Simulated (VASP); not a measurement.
# Bands of AgBr along high-symmetry lines by LDA, PBE and r²SCAN

Bromargyrite (AgBr) in the cubic space group Fm3̄m, a = 5.774 Å. The same cell and path were run with LDA, PBE and r²SCAN in VASP. Each set has its zero at its own valence-band top.

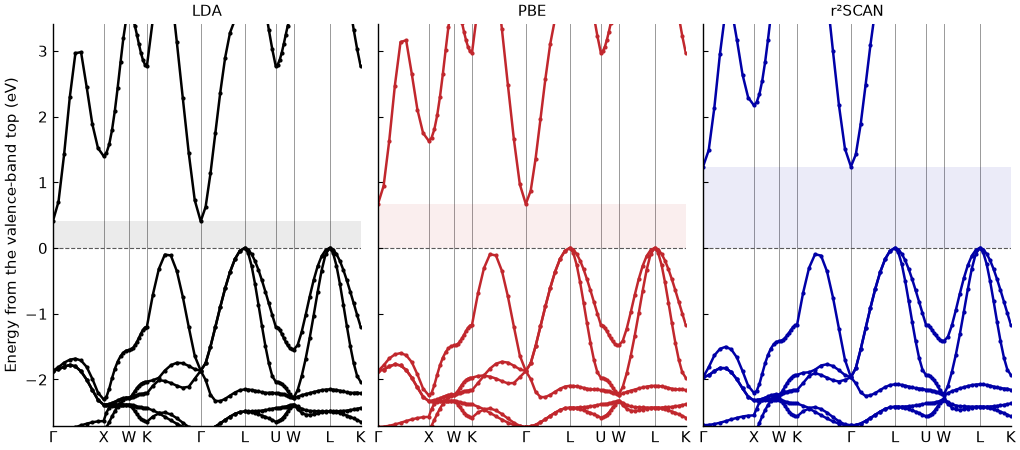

| functional | gap on the path (eV) | smallest vertical gap (eV) | valence top | conduction bottom |
| --- | --- | --- | --- | --- |
| LDA | 0.41 | 2.27 | L | Γ |
| PBE | 0.67 | 2.54 | L | Γ |
| r²SCAN | 1.24 | 3.21 | L | Γ |

r²SCAN gives the widest gap on this path, 1.24 eV, and LDA the narrowest, 0.41 eV: 0.83 eV apart. Both band edges stay at the same points. Spin–orbit coupling isn't included.

Values given without a source come from calculations.

What the underlying runs cost (VASP, SCF and bands, AgBr, 2 atoms, k-mesh 6×6×6, cutoff 350 eV), all on 4 MPI ranks of Intel Xeon 6975P-C (Granite Rapids), shared host:

| level | wall time |
| --- | --- |
| LDA | 5.4 s |
| PBE | 6 s |
| r2SCAN | 24 s |
